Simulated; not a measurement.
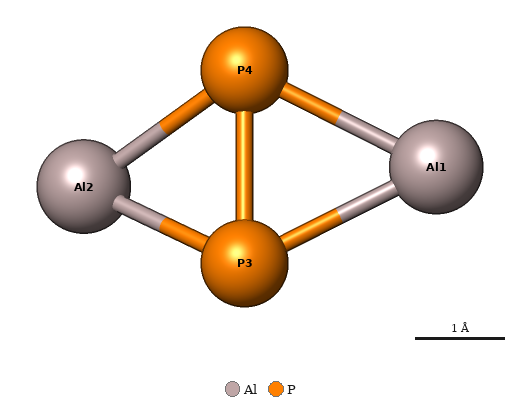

Figure 1. The starting structure (ball-and-stick view, seen at a tilt; atoms are numbered from 1 in the order of the input). Sticks mark near contacts.

# Run report: Al2P2 (charge −1), molecular dynamics

System: Al2P2, charge −1, multiplicity 2.
Method: UKS BLYP-d3bj/6-31G*.

The geometry comes from this level: B3LYP-D4/def2-TZVPD. Figures and captions count atoms from 1; the log counts them from 0 in places.

### The input
```yaml
crystal:
  periodic: [false, false, false]
  atoms:
    - {symbol: Al, position_ang: [-1.548345, -0.019539, -1.411653]}
    - {symbol: Al, position_ang: [1.155038, -0.348569, 1.713152]}
    - {symbol: P, position_ang: [0.651238, -0.701879, -0.637385]}
    - {symbol: P, position_ang: [-0.257931, 1.069987, 0.335876]}
basis:
  gaussian: {orbitals: "6-31G*"}
total_charge: -1
magnetization: {spin_polarized: true, initial_magnetization: 1}
hamiltonian: {xc: {name: BLYP}, dispersion: d3bj}
md: {timestep: 0.5 fs, n_steps: 20, ensemble: nvt_langevin, temperature: 700, initial_velocities: maxwell_boltzmann, friction: 0.01, seed: 727}
scf: {omitted_lower_state_checks: [starts]}
```

Run on 2 threads of AMD EPYC, 149 GiB of memory available, shared host.

Run as:
```bash
dft run in.yaml --threads 2 --pin off --events-out ev --progress --plain --max-ram 4352MiB
```

### Output
```
Functional definition: BLYP
  name "BLYP"
  cite "Becke, Phys. Rev. A 38, 3098 (1988) doi:10.1103/PhysRevA.38.3098"
  cite "Lee, Yang & Parr, Phys. Rev. B 37, 785 (1988) doi:10.1103/PhysRevB.37.785"
  parameter beta = 0.0042
  parameter a = 0.04918
  parameter b = 0.132
  parameter c = 0.2533
  parameter d = 0.349
  exchange = b88_x(beta = beta)
  correlation = lyp_c(a = a, b = b, c = c, d = d)
these checks for a lower state are left out or cut short: starts
812 factors; their error is unknown
mean field evaluation 1: about -31771.1592 eV, gradient 4.0e0 eV
mean field evaluation 2: about -31771.2939 eV, gradient 1.9e0 eV
mean field evaluation 4: about -31771.3335 eV, gradient 4.8e-1 eV
mean field evaluation 8: about -31771.3092 eV, gradient 7.3e-2 eV
mean field evaluation 16: about -31771.3092 eV, gradient 7.7e-5 eV
mean field -31771.30921523 eV, -1167.5740782927 hartree, gradient 7.7e-5 eV, S^2 0.754339; 0 other end points of the search recorded, 0 dependent functions left out
the calculation of the forces begins
reference -31771.30949616 eV, -1167.5740886168 hartree; 29, 28 occupied and 47, 48 virtual orbitals, 812 factors
md step     0: t =     0.00 fs  T =   525.0 K  F+E_penalty+E_count = -31771.80724438 eV  E_kin = 0.271446 eV  (30 SCF iters)
these checks for a lower state are left out or cut short: starts, cluster_reference, orbital_swaps, neighbouring_geometries, increment
812 factors; their error is unknown
mean field -31771.30588217 eV, -1167.5739558053 hartree, gradient 1.3e-5 eV, S^2 0.754323; 0 other end points of the search recorded, 0 dependent functions left out
[... from here on the field's lines of each further geometry are left out, up to the last ...]
md step     1: t =     0.50 fs  T =   573.9 K  F+E_penalty+E_count = -31771.80384379 eV  E_kin = 0.296716 eV  (28 SCF iters)
md step     2: t =     1.00 fs  T =   598.4 K  F+E_penalty+E_count = -31771.80035228 eV  E_kin = 0.309393 eV  (29 SCF iters)
md step     3: t =     1.50 fs  T =   560.1 K  F+E_penalty+E_count = -31771.79693132 eV  E_kin = 0.289606 eV  (29 SCF iters)
md step     4: t =     2.00 fs  T =   578.8 K  F+E_penalty+E_count = -31771.79359642 eV  E_kin = 0.299252 eV  (28 SCF iters)
md step     5: t =     2.50 fs  T =   566.4 K  F+E_penalty+E_count = -31771.79004724 eV  E_kin = 0.292869 eV  (28 SCF iters)
md step     6: t =     3.00 fs  T =   528.1 K  F+E_penalty+E_count = -31771.78628410 eV  E_kin = 0.273028 eV  (28 SCF iters)
md step     7: t =     3.50 fs  T =   531.5 K  F+E_penalty+E_count = -31771.78228945 eV  E_kin = 0.274829 eV  (27 SCF iters)
md step     8: t =     4.00 fs  T =   515.9 K  F+E_penalty+E_count = -31771.77796618 eV  E_kin = 0.266750 eV  (28 SCF iters)
md step     9: t =     4.50 fs  T =   485.9 K  F+E_penalty+E_count = -31771.77344123 eV  E_kin = 0.251237 eV  (28 SCF iters)
md step    10: t =     5.00 fs  T =   484.3 K  F+E_penalty+E_count = -31771.76876046 eV  E_kin = 0.250379 eV  (27 SCF iters)
md step    11: t =     5.50 fs  T =   455.5 K  F+E_penalty+E_count = -31771.76383404 eV  E_kin = 0.235500 eV  (28 SCF iters)
md step    12: t =     6.00 fs  T =   472.0 K  F+E_penalty+E_count = -31771.75893167 eV  E_kin = 0.244047 eV  (28 SCF iters)
md step    13: t =     6.50 fs  T =   442.2 K  F+E_penalty+E_count = -31771.75430788 eV  E_kin = 0.228651 eV  (28 SCF iters)
md step    14: t =     7.00 fs  T =   464.6 K  F+E_penalty+E_count = -31771.74987569 eV  E_kin = 0.240229 eV  (28 SCF iters)
md step    15: t =     7.50 fs  T =   468.3 K  F+E_penalty+E_count = -31771.74560375 eV  E_kin = 0.242144 eV  (28 SCF iters)
md step    16: t =     8.00 fs  T =   458.5 K  F+E_penalty+E_count = -31771.74138020 eV  E_kin = 0.237082 eV  (28 SCF iters)
md step    17: t =     8.50 fs  T =   457.3 K  F+E_penalty+E_count = -31771.73727649 eV  E_kin = 0.236468 eV  (29 SCF iters)
md step    18: t =     9.00 fs  T =   464.8 K  F+E_penalty+E_count = -31771.73376814 eV  E_kin = 0.240319 eV  (29 SCF iters)
md step    19: t =     9.50 fs  T =   380.9 K  F+E_penalty+E_count = -31771.73053251 eV  E_kin = 0.196942 eV  (29 SCF iters)
the calculation of the forces begins
reference -31771.23092698 eV, -1167.5712012528 hartree; 29, 28 occupied and 47, 48 virtual orbitals, 812 factors
these checks for a lower state are left out or cut short: starts
812 factors; their error is unknown
mean field -31771.23064695 eV, -1167.5711909617 hartree, gradient 1.9e-5 eV, S^2 0.754312; 0 other end points of the search recorded, 0 dependent functions left out
the calculation of the forces begins
reference -31771.23092698 eV, -1167.5712012528 hartree; 29, 28 occupied and 47, 48 virtual orbitals, 812 factors
md step    20: t =    10.00 fs  T =   395.9 K  F+E_penalty+E_count = -31771.72698760 eV  E_kin = 0.204679 eV  (17 SCF iters)
```

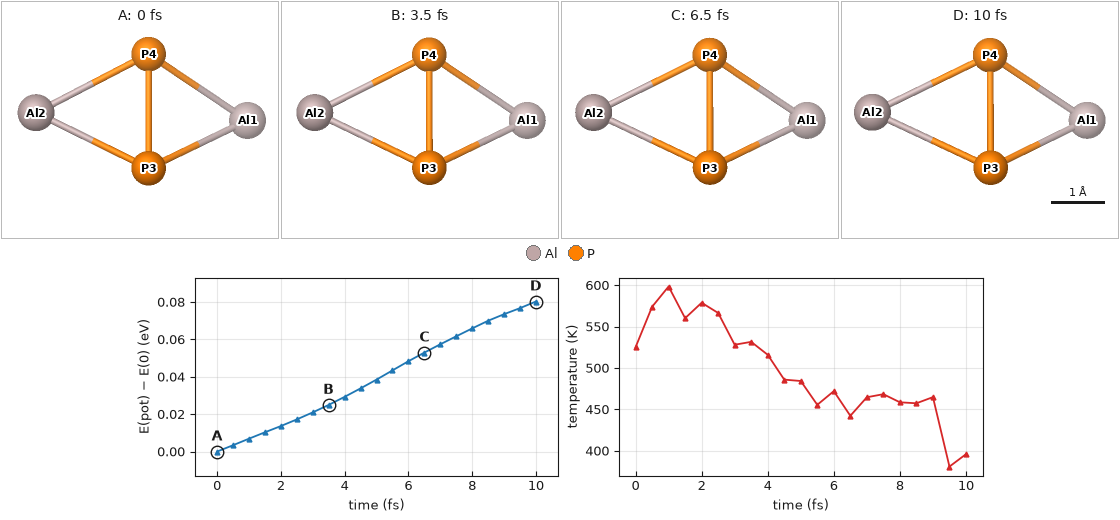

Figure 2. Frames of the molecular dynamics (ball-and-stick, seen at a tilt) above the curves, on which the letters mark them. The trajectory kept here has 21 frames over 10 fs. The temperature starts at 525 K, ranges from 381 to 598 K and averages 449 K over the second half. The potential energy ends 0.080 eV above its first value. After an unweighted best fit of the last frame on the first, the root-mean-square displacement is 0.05 Å.

```
Total energy: -31771.72726764 eV, -1167.5894414356 hartree
Atom 0 at    -1.498267    -0.019468    -1.442600 Å, force    -0.917774    -0.080290    -0.659987 eV/Å
Atom 1 at     1.166626    -0.320068     1.792884 Å, force    -0.165636     0.059442    -0.304936 eV/Å
Atom 2 at     0.603063    -0.707725    -0.630507 Å, force     1.065039    -0.940722     0.016278 eV/Å
Atom 3 at    -0.297229     1.055709     0.296276 Å, force     0.018371     0.961571     0.948645 eV/Å
Dipole moment:     0.163977     0.058709     0.048573 e Å
Checks for a lower state left out: starts
```

### Trajectory as extended XYZ (Å, eV, eV/Å), 21 frames, from step=0 to step=20
```
4
Properties=species:S:1:pos:R:3:forces:R:3 step=0 time_fs=0.0 energy=-31771.80724 temperature=525.0
Al   -1.5483   -0.0195   -1.4117   -0.3193  -0.0344  -0.2330
Al    1.1550   -0.3486    1.7132    0.1781  -0.0952   0.3416
P     0.6512   -0.7019   -0.6374    0.3849  -0.5462  -0.3901
P    -0.2579    1.0700    0.3359   -0.2436   0.6758   0.2816
4
Properties=species:S:1:pos:R:3:forces:R:3 step=1 time_fs=0.5 energy=-31771.80384 temperature=573.9
Al   -1.5456   -0.0199   -1.4130   -0.3510  -0.0376  -0.2541
Al    1.1564   -0.3468    1.7164    0.1637  -0.0881   0.3156
P     0.6484   -0.7015   -0.6360    0.4326  -0.5943  -0.3898
P    -0.2587    1.0681    0.3330   -0.2454   0.7200   0.3283
4
Properties=species:S:1:pos:R:3:forces:R:3 step=2 time_fs=1.0 energy=-31771.80035 temperature=598.4
Al   -1.5426   -0.0204   -1.4143   -0.3856  -0.0410  -0.2775
Al    1.1575   -0.3452    1.7201    0.1469  -0.0798   0.2845
P     0.6456   -0.7012   -0.6348    0.4810  -0.6386  -0.3827
P    -0.2597    1.0665    0.3300   -0.2423   0.7593   0.3758
4
Properties=species:S:1:pos:R:3:forces:R:3 step=3 time_fs=1.5 energy=-31771.79693 temperature=560.1
Al   -1.5395   -0.0208   -1.4157   -0.4200  -0.0441  -0.3009
Al    1.1584   -0.3436    1.7240    0.1286  -0.0708   0.2506
P     0.6429   -0.7010   -0.6338    0.5272  -0.6773  -0.3708
P    -0.2609    1.0653    0.3271   -0.2358   0.7922   0.4211
4
Properties=species:S:1:pos:R:3:forces:R:3 step=4 time_fs=2.0 energy=-31771.79360 temperature=578.8
Al   -1.5364   -0.0213   -1.4171   -0.4546  -0.0470  -0.3242
Al    1.1596   -0.3420    1.7281    0.1092  -0.0612   0.2144
P     0.6403   -0.7010   -0.6331    0.5712  -0.7104  -0.3544
P    -0.2623    1.0642    0.3244   -0.2259   0.8186   0.4642
4
Properties=species:S:1:pos:R:3:forces:R:3 step=5 time_fs=2.5 energy=-31771.79005 temperature=566.4
Al   -1.5332   -0.0218   -1.4185   -0.4897  -0.0499  -0.3483
Al    1.1607   -0.3405    1.7323    0.0897  -0.0517   0.1782
P     0.6378   -0.7010   -0.6324    0.6142  -0.7405  -0.3360
P    -0.2641    1.0632    0.3219   -0.2142   0.8421   0.5062
4
Properties=species:S:1:pos:R:3:forces:R:3 step=6 time_fs=3.0 energy=-31771.78628 temperature=528.1
Al   -1.5301   -0.0221   -1.4200   -0.5245  -0.0531  -0.3726
Al    1.1616   -0.3392    1.7364    0.0703  -0.0422   0.1422
P     0.6354   -0.7009   -0.6318    0.6556  -0.7682  -0.3169
P    -0.2661    1.0622    0.3196   -0.2014   0.8634   0.5473
4
Properties=species:S:1:pos:R:3:forces:R:3 step=7 time_fs=3.5 energy=-31771.78229 temperature=531.5
Al   -1.5272   -0.0226   -1.4212   -0.5599  -0.0564  -0.3976
Al    1.1622   -0.3381    1.7405    0.0507  -0.0326   0.1058
P     0.6329   -0.7010   -0.6314    0.6961  -0.7935  -0.2959
P    -0.2683    1.0613    0.3172   -0.1869   0.8825   0.5877
4
Properties=species:S:1:pos:R:3:forces:R:3 step=8 time_fs=4.0 energy=-31771.77797 temperature=515.9
Al   -1.5246   -0.0231   -1.4224   -0.5956  -0.0597  -0.4230
Al    1.1626   -0.3371    1.7447    0.0314  -0.0232   0.0696
P     0.6305   -0.7010   -0.6311    0.7363  -0.8178  -0.2742
P    -0.2707    1.0604    0.3149   -0.1721   0.9007   0.6277
4
Properties=species:S:1:pos:R:3:forces:R:3 step=9 time_fs=4.5 energy=-31771.77344 temperature=485.9
Al   -1.5220   -0.0235   -1.4237   -0.6302  -0.0628  -0.4478
Al    1.1629   -0.3359    1.7488    0.0130  -0.0147   0.0350
P     0.6279   -0.7011   -0.6309    0.7750  -0.8407  -0.2529
P    -0.2731    1.0595    0.3127   -0.1578   0.9182   0.6657
4
Properties=species:S:1:pos:R:3:forces:R:3 step=10 time_fs=5.0 energy=-31771.76876 temperature=484.3
Al   -1.5197   -0.0237   -1.4250   -0.6629  -0.0657  -0.4713
Al    1.1632   -0.3347    1.7528   -0.0045  -0.0066   0.0021
P     0.6253   -0.7013   -0.6306    0.8121  -0.8633  -0.2329
P    -0.2754    1.0586    0.3106   -0.1447   0.9356   0.7020
4
Properties=species:S:1:pos:R:3:forces:R:3 step=11 time_fs=5.5 energy=-31771.76383 temperature=455.5
Al   -1.5174   -0.0238   -1.4265   -0.6946  -0.0686  -0.4944
Al    1.1634   -0.3336    1.7567   -0.0218   0.0013  -0.0299
P     0.6229   -0.7013   -0.6303    0.8484  -0.8857  -0.2138
P    -0.2778    1.0578    0.3086   -0.1320   0.9530   0.7381
4
Properties=species:S:1:pos:R:3:forces:R:3 step=12 time_fs=6.0 energy=-31771.75893 temperature=472.0
Al   -1.5151   -0.0237   -1.4280   -0.7257  -0.0716  -0.5174
Al    1.1638   -0.3325    1.7606   -0.0393   0.0094  -0.0623
P     0.6204   -0.7014   -0.6300    0.8825  -0.9048  -0.1931
P    -0.2803    1.0571    0.3066   -0.1175   0.9669   0.7728
4
Properties=species:S:1:pos:R:3:forces:R:3 step=13 time_fs=6.5 energy=-31771.75431 temperature=442.2
Al   -1.5130   -0.0233   -1.4297   -0.7538  -0.0736  -0.5378
Al    1.1644   -0.3314    1.7644   -0.0570   0.0176  -0.0943
P     0.6179   -0.7015   -0.6297    0.9138  -0.9209  -0.1719
P    -0.2828    1.0568    0.3049   -0.1030   0.9769   0.8040
4
Properties=species:S:1:pos:R:3:forces:R:3 step=14 time_fs=7.0 energy=-31771.74988 temperature=464.6
Al   -1.5109   -0.0230   -1.4317   -0.7794  -0.0746  -0.5559
Al    1.1651   -0.3301    1.7684   -0.0744   0.0254  -0.1262
P     0.6154   -0.7016   -0.6294    0.9430  -0.9348  -0.1498
P    -0.2850    1.0567    0.3033   -0.0892   0.9840   0.8319
4
Properties=species:S:1:pos:R:3:forces:R:3 step=15 time_fs=7.5 energy=-31771.74560 temperature=468.3
Al   -1.5089   -0.0227   -1.4336   -0.8034  -0.0756  -0.5732
Al    1.1658   -0.3287    1.7726   -0.0920   0.0331  -0.1589
P     0.6131   -0.7021   -0.6291    0.9695  -0.9454  -0.1258
P    -0.2871    1.0566    0.3018   -0.0742   0.9880   0.8578
4
Properties=species:S:1:pos:R:3:forces:R:3 step=16 time_fs=8.0 energy=-31771.74138 temperature=458.5
Al   -1.5070   -0.0222   -1.4354   -0.8264  -0.0769  -0.5903
Al    1.1663   -0.3270    1.7769   -0.1091   0.0400  -0.1913
P     0.6108   -0.7028   -0.6289    0.9937  -0.9533  -0.1005
P    -0.2891    1.0565    0.3001   -0.0582   0.9902   0.8821
4
Properties=species:S:1:pos:R:3:forces:R:3 step=17 time_fs=8.5 energy=-31771.73728 temperature=457.3
Al   -1.5051   -0.0215   -1.4372   -0.8504  -0.0782  -0.6083
Al    1.1665   -0.3252    1.7811   -0.1248   0.0459  -0.2223
P     0.6085   -0.7037   -0.6292    1.0159  -0.9567  -0.0731
P    -0.2912    1.0564    0.2987   -0.0407   0.9890   0.9038
4
Properties=species:S:1:pos:R:3:forces:R:3 step=18 time_fs=9.0 energy=-31771.73377 temperature=464.8
Al   -1.5029   -0.0208   -1.4391   -0.8734  -0.0793  -0.6260
Al    1.1665   -0.3234    1.7852   -0.1395   0.0509  -0.2520
P     0.6065   -0.7049   -0.6296    1.0335  -0.9526  -0.0426
P    -0.2934    1.0561    0.2978   -0.0206   0.9810   0.9207
4
Properties=species:S:1:pos:R:3:forces:R:3 step=19 time_fs=9.5 energy=-31771.73053 temperature=380.9
Al   -1.5007   -0.0201   -1.4409   -0.8952  -0.0800  -0.6428
Al    1.1665   -0.3217    1.7892   -0.1532   0.0554  -0.2796
P     0.6048   -0.7063   -0.6301    1.0488  -0.9457  -0.0122
P    -0.2955    1.0560    0.2970   -0.0004   0.9702   0.9346
4
Properties=species:S:1:pos:R:3:forces:R:3 step=20 time_fs=10.0 energy=-31771.72699 temperature=395.9
Al   -1.4983   -0.0195   -1.4426   -0.9178  -0.0803  -0.6600
Al    1.1666   -0.3201    1.7929   -0.1656   0.0594  -0.3049
P     0.6031   -0.7077   -0.6305    1.0650  -0.9407   0.0163
P    -0.2972    1.0557    0.2963    0.0184   0.9616   0.9486
```

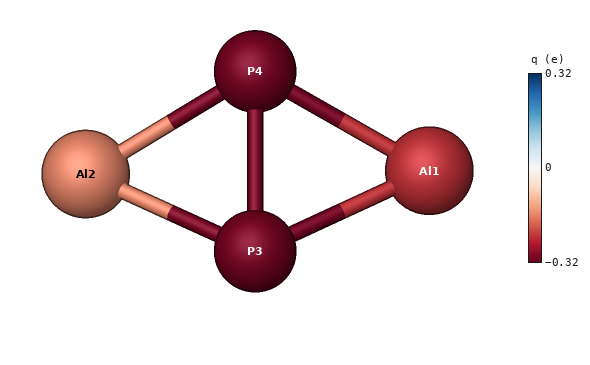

Figure 3. Mulliken charges, as the colour of each atom (ball-and-stick view, seen at a tilt; atoms are numbered from 1 in the order of the input). By element: Al −0.23 to −0.16 and P −0.31 e.

### Key numbers

| quantity | value |
| --- | --- |
| outcome | finished |
| mean temperature over the second half | 449 K |
| trajectory | 20 steps, 10 fs |
| ensemble | nvt_langevin |
| temperature in the input | 700 K |
| time step | 0.5 fs |
| potential energy (last step) | −31771.7273 eV |
| mean-field energy (last step) | −31771.2309 eV |
| dispersion energy (last step) | −0.4963 eV |
| ⟨S²⟩ (last step) | 0.754 |
| SCF solution under orbital rotations (last step) | stable |
| largest force (length of the vector) (last step) | 1.421 eV/Å |
| wall time | 66 s (CPU time 2.1 min) |
| peak memory | 0.37 GiB |

So short a trajectory is not equilibrated. The logged temperature at the start can lie below the typed one, since it is counted over all degrees of freedom. The mean temperature stays far from the 700 K of the thermostat over the second half: the run isn't equilibrated.
